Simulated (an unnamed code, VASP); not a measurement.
## Cross-check of FeO (Wuestite) between VASP and the unnamed code

One calculation is typed for both programs; each brings its own data sets and cutoff. How far apart do they land? The cell comes out of the VASP series on this material, whose earlier steps may have relaxed, scaled or displaced it; both programs get it as it stands.

Program: the unnamed code. Level of theory: plane waves, with VASP 6.6.1 beside it; single point at r2SCAN and band structure at r2SCAN. Results are calculated unless marked as measured.

In doubt: warnings of the run leave room for a lower electronic state, so energies may not be the lowest and differences between runs may mislead; on Fe and Co compounds r2SCAN can change the orbital order between nearby geometries, unless the shell is half filled, which bears on forces and vibrations.

## Step 1: Set-up

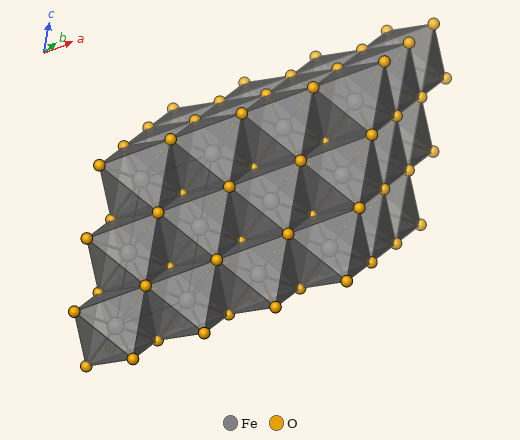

Start, viewed slightly off an axis; iron grey, oxygen orange. 3×2×1 cells are drawn. Some periodic images of atoms are drawn too.

As a file:

```cif
data_structure
_symmetry_space_group_name_H-M 'P 1'
_symmetry_Int_Tables_number 1
_cell_length_a 3.0699
_cell_length_b 3.0699
_cell_length_c 6.1397
_cell_angle_alpha 59.307
_cell_angle_beta 59.307
_cell_angle_gamma 59.307
_cell_volume 40.27
loop_
_atom_site_label
_atom_site_type_symbol
_atom_site_fract_x
_atom_site_fract_y
_atom_site_fract_z
_atom_site_occupancy
Fe1 Fe 0.00000 0.00000 0.00000 1
Fe2 Fe 0.00000 0.00000 0.50000 1
O3 O 0.50000 0.50000 0.25000 1
O4 O 0.50000 0.50000 0.75000 1
```

## Step 2: unnamed code: single point, r2SCAN

The unnamed code runs on its default PAW (the set named soft_2) files.

A single point gives forces, pressure and levels at one fixed geometry, so differences don't come from the geometry; what else differs is listed under the comparison.

Input file input.yaml:

```yaml
crystal:
  lattice:
    - [1.5188209023, 0.8768916568, 2.5195772846]
    - [-1.5188209023, 0.8768916568, 2.5195772846]
    - [0.0, -3.507566627, 5.0391545692]
  atoms:
    - { symbol: Fe, position: [0.0, 0.0, 0.0], spin: 3.0 }
    - { symbol: Fe, position: [0.0, 0.0, 0.5], spin: -3.0 }
    - { symbol: O, position: [0.5, 0.5, 0.25] }
    - { symbol: O, position: [0.5, 0.5, 0.75] }
hamiltonian:
  xc: r2scan
  pseudopotentials: { kind: paw }
magnetization:
  spin_polarized: true
kpoints:
  mp_grid: { grid: [9, 9, 5] }
scf:
  occupations: { method: gaussian, width: 0.05 }
  n_extra_bands: 10
output:
  forces: true
  stress: true
  eigenvalues: true
```

Run with:

```bash
$ dft run input.yaml --threads 2 --pin off --max-ram 4608MiB --backend cpu --events-out ev --progress --plain --runs-dir out
```

Numbers of over 12 decimals in the logs are rounded to 6 here.

What it wrote:

```text
scf.n_extra_bands = 10 over 22 filled bands (N_el = 44.0): the run solves 32 bands
Engine: dft, aarch64-unknown-linux-gnu
Pseudopotentials: kind: paw
Pseudopotential: Fe, paw, valence charge 16, recommended cutoff 500 eV (meta_gga), Fe.paw
Pseudopotential: O, paw, valence charge 6, recommended cutoff 500 eV (meta_gga), O.paw
Functional definition: r2SCAN
  parameter k0 = 0.174
  parameter k1 = 0.065
  parameter a1 = 4.9479
  exchange = r2scan_x(k0 = k0, k1 = k1, a1 = a1)
  correlation = r2scan_c
Crystal: 4 atoms, lattice volume = 40.268 Å³
Basis set: ecut = 500 eV, 1037 PW (Γ), exchange–correlation on 96×96×180 points (64 copies of the dense FFT grid, shifted against one another)
Bands: 32, of which v1, the nominal top of the filled ones, is band 22 counted from 1 (21 counted from 0)
Symmetry: 4 space group operations
Space group: C2/m (ITA 12), of the structure as read, at distance tolerance 3.4e-5 Å
Magnetic group: BNS 12.63 (UNI 70), of the structure as read, at distance tolerance 3.4e-5 Å
k-points: 115 of 405
Non-local potential: Fe, projectors of the file, l = 0: 3, l = 1: 2, l = 2: 3, l = 3: 1
Non-local potential: O, projectors of the file, l = 0: 2, l = 1: 2, l = 2: 1
PAW form: soft (Blöchl's): semilocal exchange-correlation on the pseudo side does not see the compensation charge
PAW frozen core: Fe, regenerated for the run's functional (the file was generated under x = pbe(κ = 0.804, μ = 0.219515), c = pbe(β = 0.066725))
PAW frozen core: O, regenerated for the run's functional (the file was generated under x = pbe(κ = 0.804, μ = 0.219515), c = pbe(β = 0.066725))
PAW one-centre angular grid: Fe, 590 points (default); XC on 160 Gauss nodes
PAW one-centre angular grid: O, 302 points (default); XC on 160 Gauss nodes
Initial density: superposition of atomic densities (chi_scale 0.1, normalization cell, long waves kept (reshape's long-wave potential 0.00 eV rms))
Starting moments: Σ|m| = 6 μB on 2 of 4 sites
Starting magnetic order: antiferromagnet; a translation exchanges its spin sublattices: spin-degenerate at every k-point
Initial wavefunctions: pseudopotential atomic-orbital guess
Functional: x = r2scan, c = r2scan; τ floored in thin density (d = 2e-4 eV/Å³)
the translation (0, 0, 0.5) carries every atom to within crystal.symmetry.tolerance of an atom of its element with the starting moment reversed, but both spin channels are solved: the dense FFT box has an odd point count along it
SCF iter   1: F=—  HF=-10106.690835 eV  |F-HF|=—  |Δ(HF+E_count)|=         —  Δρ=1.09e-1 (↑1.09e-1 ↓1.09e-1)  dr2=7.26e0  dr2_τ=1.52e-2  dr2_m=2.25e0  M=0.000 μB ∫|m|=6.865 μB  β_m=0.30  ethr=3.10e-3  ⟨swp⟩=5.4  Hψ=27374  notcnv=0  defer=47
Mixer restart at iter 1: flushing history
preconditioner: auto → Kerker (q_TF=auto, 2.769 Å⁻¹)  [metal: Δε(μ)=0.000 eV  Ē_g=12.307 eV  σ=0.050 eV  W_gap=0.00  n_scr=16 (ndim 8)  ℏωp=31.0 eV  f_vac=0.000  D(μ)=7.14/eV (n_scr^D=128)]
spin=Collinear: Kerker preconditioning applied to the charge; magnetization (m = ρ↑ − ρ↓) channel mixes plain (no charge-response kernel on spin).
SCF iter   2: F=—  HF=-10107.264139 eV  |F-HF|=—  |Δ(HF+E_count)|=   5.73e-1  Δρ=7.08e-2 (↑7.08e-2 ↓7.08e-2)  dr2=1.56e0  dr2_τ=5.42e-2  dr2_m=1.41e0  M=0.000 μB ∫|m|=7.111 μB  β_m=0.30  ethr=3.10e-3  ⟨swp⟩=4.0  Hψ=16311  notcnv=0  defer=1154  κ⁻¹=1.0e0(r=1)
SCF iter   3: F=—  HF=-10108.041909 eV  |F-HF|=—  |Δ(HF+E_count)|=   7.78e-1  Δρ=3.87e-2 (↑3.87e-2 ↓3.87e-2)  dr2=2.56e-1  dr2_τ=1.52e-2  dr2_m=4.56e-1  M=0.001 μB ∫|m|=7.292 μB  β_m=0.30  ethr=3.10e-3  ⟨swp⟩=3.3  Hψ=13345  notcnv=0  defer=1144  κ⁻¹=3.9e-2(r=2)
SCF iter   4: F=—  HF=-10108.531443 eV  |F-HF|=—  |Δ(HF+E_count)|=         —  Δρ=2.48e-2 (↑2.48e-2 ↓2.47e-2)  dr2=1.37e-1  dr2_τ=3.77e-3  dr2_m=1.14e-1  M=0.002 μB ∫|m|=7.401 μB  β_m=1.00  ethr=5.81e-4  ⟨swp⟩=3.5  Hψ=14719  notcnv=0  defer=1120
Mixer restart at iter 4: flushing history
SCF iter   5: F=—  HF=-10108.447163 eV  |F-HF|=—  |Δ(HF+E_count)|=   8.43e-2  Δρ=5.48e-3 (↑5.48e-3 ↓5.43e-3)  dr2=1.52e-2  dr2_τ=3.34e-4  dr2_m=2.97e-3  M=-0.000 μB ∫|m|=7.429 μB  β_m=0.30  ethr=1.14e-4  ⟨swp⟩=3.0  Hψ=14953  notcnv=0  defer=1115
SCF iter   6: F=—  HF=-10108.451200 eV  |F-HF|=—  |Δ(HF+E_count)|=   4.04e-3  Δρ=4.87e-3 (↑4.87e-3 ↓4.85e-3)  dr2=1.18e-2  dr2_τ=1.64e-4  dr2_m=2.65e-3  M=0.000 μB ∫|m|=7.429 μB  β_m=0.30  ethr=3.46e-5  ⟨swp⟩=1.2  Hψ=8786  notcnv=0  defer=1071  κ⁻¹=1.0e0(r=1)
SCF iter   7: F=—  HF=-10108.459303 eV  |F-HF|=—  |Δ(HF+E_count)|=   8.10e-3  Δρ=3.17e-3 (↑3.17e-3 ↓3.17e-3)  dr2=3.40e-3  dr2_τ=7.72e-5  dr2_m=1.68e-3  M=-0.000 μB ∫|m|=7.428 μB  β_m=0.30  ethr=2.67e-5  ⟨swp⟩=2.0  Hψ=13374  notcnv=0  defer=1083  κ⁻¹=5.7e-2(r=2)
SCF iter   8: F=—  HF=-10108.464279 eV  |F-HF|=—  |Δ(HF+E_count)|=   4.98e-3  Δρ=2.72e-3 (↑2.71e-3 ↓2.72e-3)  dr2=1.91e-3  dr2_τ=6.12e-5  dr2_m=1.36e-3  M=-0.000 μB ∫|m|=7.424 μB  β_m=0.30  ethr=7.74e-6  ⟨swp⟩=2.0  Hψ=13403  notcnv=0  defer=1083  κ⁻¹=1.6e-2(r=3)
[...]
SCF 1 converged in 19 iterations: F = -10108.472438 eV  dr2 = 2.87e-8
  greatest PAW one-centre occupation: 1.008 electrons in one spin orbital (limit 2), on the Fe atom at site 1 (counted from 0), in its partial waves of l = 1
[...]
greatest PAW one-centre occupation: 1.008 electrons in one spin orbital (limit 2), on the Fe atom at site 0 (counted from 0), in its partial waves of l = 1
the translation (0, 0, 0.5) carries every atom to within crystal.symmetry.tolerance of an atom of its element with the starting moment reversed, but both spin channels are solved: the run starts from a saved state that isn't shown to keep it, or this solve from the single point that its walk made first
iter 1 solved again at ethr=5.50e-12 eV; its pass at ethr=3.10e-3 eV (dr2=2.42e-9 eV) is discarded
SCF iter   1: F=-10108.538252 eV  HF=-10108.538252 eV  |F-HF|=1.62e-9  |Δ(HF+E_count)|=         —  Δρ=2.22e-6 (↑2.13e-6 ↓2.22e-6)  dr2=2.42e-9  dr2_τ=8.52e-11  dr2_m=5.95e-10  M=0.000 μB ∫|m|=7.413 μB  β_m=0.30  ethr=5.50e-12  ⟨swp⟩=1.9  Hψ=46361  notcnv=0
preconditioner: auto → none  [insulator: Δε(μ)=0.341 eV  Ē_g=13.191 eV  σ=0.050 eV  W_gap=1.00  n_scr=16 (ndim 8)  ℏωp=31.0 eV  f_vac=0.000  D(μ)=0.00/eV (n_scr^D=0)  ε∞_Penn≈6.5]
SCF iter   2: F=-10108.538252 eV  HF=-10108.538252 eV  |F-HF|=4.51e-10  |Δ(HF+E_count)|=  4.84e-10  Δρ=1.47e-6 (↑1.38e-6 ↓1.47e-6)  dr2=2.77e-10  dr2_τ=2.66e-11  dr2_m=5.43e-10  M=-0.000 μB ∫|m|=7.413 μB  ethr=5.49e-12  ⟨swp⟩=5.0  Hψ=38584  notcnv=0
SCF 3 converged in 2 iterations: F = -10108.538252 eV  dr2 = 2.77e-10
the translation (0, 0, 0.5) carries every atom to within crystal.symmetry.tolerance of an atom of its element with the starting moment reversed, but both spin channels are solved: the run starts from a saved state that isn't shown to keep it, or this solve from the single point that its walk made first
iter 1 solved again at ethr=1.00e-12 eV; its pass at ethr=2.27e-6 eV (dr2=2.77e-10 eV) is discarded
SCF iter   1: F=-10108.538252 eV  HF=-10108.538252 eV  |F-HF|=4.55e-10  |Δ(HF+E_count)|=         —  Δρ=1.47e-6 (↑1.38e-6 ↓1.47e-6)  dr2=2.77e-10  dr2_τ=2.66e-11  dr2_m=5.44e-10  M=-0.000 μB ∫|m|=7.413 μB  ethr=1.00e-12  ⟨swp⟩=1.0  Hψ=58248  notcnv=0
SCF iter   2: F=-10108.514007 eV  HF=-10108.518147 eV  |F-HF|=4.14e-3  |Δ(HF+E_count)|=   2.01e-2  Δρ=5.53e-3 (↑5.53e-3 ↓5.53e-3)  dr2=1.13e-2  dr2_τ=8.34e-4  dr2_m=2.50e-3  M=0.000 μB ∫|m|=7.389 μB  ethr=2.27e-6  ⟨swp⟩=1.9  Hψ=73842  notcnv=0
SCF iter   3: F=-10108.519885 eV  HF=-10108.520051 eV  |F-HF|=1.67e-4  |Δ(HF+E_count)|=   1.90e-3  Δρ=8.06e-4 (↑7.58e-4 ↓8.06e-4)  dr2=2.63e-4  dr2_τ=7.68e-6  dr2_m=4.29e-5  M=0.000 μB ∫|m|=7.389 μB  ethr=3.06e-6  ⟨swp⟩=1.1  Hψ=38680  notcnv=0
SCF iter   4: F=-10108.520247 eV  HF=-10108.520251 eV  |F-HF|=4.23e-6  |Δ(HF+E_count)|=   2.00e-4  Δρ=1.66e-4 (↑1.60e-4 ↓1.66e-4)  dr2=1.07e-5  dr2_τ=3.00e-7  dr2_m=4.08e-6  M=0.000 μB ∫|m|=7.389 μB  ethr=1.19e-6  ⟨swp⟩=1.1  Hψ=37646  notcnv=0
an SCF along what the orbitals of the run's state read of its open shells (or to have them read: on a GPU, or by another smearing), with 2 of the crystal's symmetry operations given up (203 k-points in place of 115), reached no lower state that the run goes on to. This is no proof of a minimum
WARN: an SCF from ferromagnetic starting moments (-3.61, -3.61, 0.00, 0.00 Bohr magnetons, atom by atom) was not made, by what the run has read of turns of its moments that order reads lower: the deck asks for what bars it, or types moments that do (magnetization.spin_polarized, in the input reference, names some of the keys), or the run goes by scf.lower_state_search: light, the default, which as a rule tries one only behind a close that has lost an order of both signs, or on which an open d or half-filled 4f shell of a PAW file has lost a moment that was set nearer to Hund's than to what is left; [rest of the remark cut]
SCF converged after 2 iterations
Stability not told: the lowest value that the SCF's own minimisation read on its close, 1.4e-1 (residual 1.3e-2), is positive but too near zero to vouch for directions that it does not look along: no lower mode is shown, and none is ruled out
Magnetization: -0.0000 μB (22.0000 up, 22.0000 down)
Absolute magnetization: 7.4139 μB (∫|ρ↑−ρ↓|, with the PAW one-centre terms)
Spin contamination: 3.8786 ħ² per cell (⟨S²⟩ above its minimum at these occupations)
Per-site moments (μB) at R_I (Å): [(3.414975, 0.890735), (-3.414976, 0.890735), (1.6112631467928647e-7, 0.890735), (1.6112631482025788e-7, 0.890735)]
Free energy (F): -10108.538252 eV
Harris-Foulkes:  -10108.538252 eV  (|F-HF|=4.51e-10)
Internal energy: -10108.538252 eV  (E = F + TS)
E sigma→0 (E₀):  -10108.538252 eV
Fermi energy:    14.798735 eV
--- Per-component energies (eV) ---
  E_band       = -584.577190
  E_kinetic    = 1032.513928
  E_local      = -5228.706229  (includes V_loc(G=0)·N_el)
  E_nonlocal   = 567.059490
  E_hartree    = 2138.716039
  E_xc         = -366.350570
  E_vxc        = -535.756494  (∫ρ·V_xc dr)
  E_paw        = -3089.392123  (= ΣΔE_a)
  E_vpaw       = -733.301296  (= ΣTr[D̂ρ^β])
  E_aug_tail   = 0.002908  (compensation charges beyond the density's cutoff)
  E_vtau       = 36.179283  (kinetic-family band-sum trace: ∫τ·v_τ [+ j·A + Jᵃ·Aᵃ] dr)
  E_ewald      = -5161.738863
  E_core_change = -0.642832  (= ΣΔE_core)
  E_smearing   = -0.000000  (= −TS)
  E_closure    = 0.000000  (closes the sum)
  Σ components = -10108.538252   (vs F -10108.538252, Δ=0.00e0)
--- Forces (eV/Å), atoms counted from 1 ---
  atom   1  Fe     0.00000000     0.00000000     0.00000000
  atom   2  Fe     0.00000000     0.00000000     0.00000000
  atom   3  O      0.00000775    -0.00000356    -0.00001052
  atom   4  O     -0.00000775     0.00000356     0.00001052
  max |Σ_I F_I| component: 0.00e0 eV/Å
--- Stress (GPa, compression-positive) ---
       -7.665637      -2.754837      -0.932909
       -2.753894      -0.176003      -3.158210
       -0.933129      -3.158636      -5.521595
  P = ⅓ Tr σ = -4.4544 GPa (-44.544 kbar)
--- Band table (eV; the first three rows and the last of 406) ---
  k-point 0 ↑: bands = [... 18 lower, 11.4212, 11.9838, 12.0329, 14.2842, 15.0395, 15.2436, 15.3796, 17.2383, ... 6 higher]
  k-point 1 ↑: bands = [... 18 lower, 11.4659, 12.3314, 12.3630, 14.2448, 15.0179, 15.2635, 15.9163, 17.1537, ... 6 higher]
  k-point 2 ↑: bands = [... 18 lower, 11.5065, 12.7585, 12.7718, 14.1696, 14.9685, 15.1148, 16.9977, 17.0155, ... 6 higher]
  k-point 202 ↓: bands = [... 18 lower, 12.0112, 12.2705, 12.4852, 14.4266, 15.4941, 15.9376, 17.0960, 17.4823, ... 6 higher]
```

Wall time 9.8 min (2 threads of Arm Neoverse N1, shared host); peak memory 1.8 GiB; 19 min of CPU time.

The run ends at a pressure of -4.45 GPa.

(Part 1 of 3 ends here.)

[Lines on the potential files, build, host, timing and source positions are cut from VASP's logs without a mark.]

[Logs are printed without paths, hosts, clocks, repeated set-up lines and the standing remarks that a program may print on its own settings, such as how far it seeks lower states.]

[Hosts, paths, dates, database ids (printed as entryN), source tags and the programs' standing remarks are cut or masked in the printed files.]
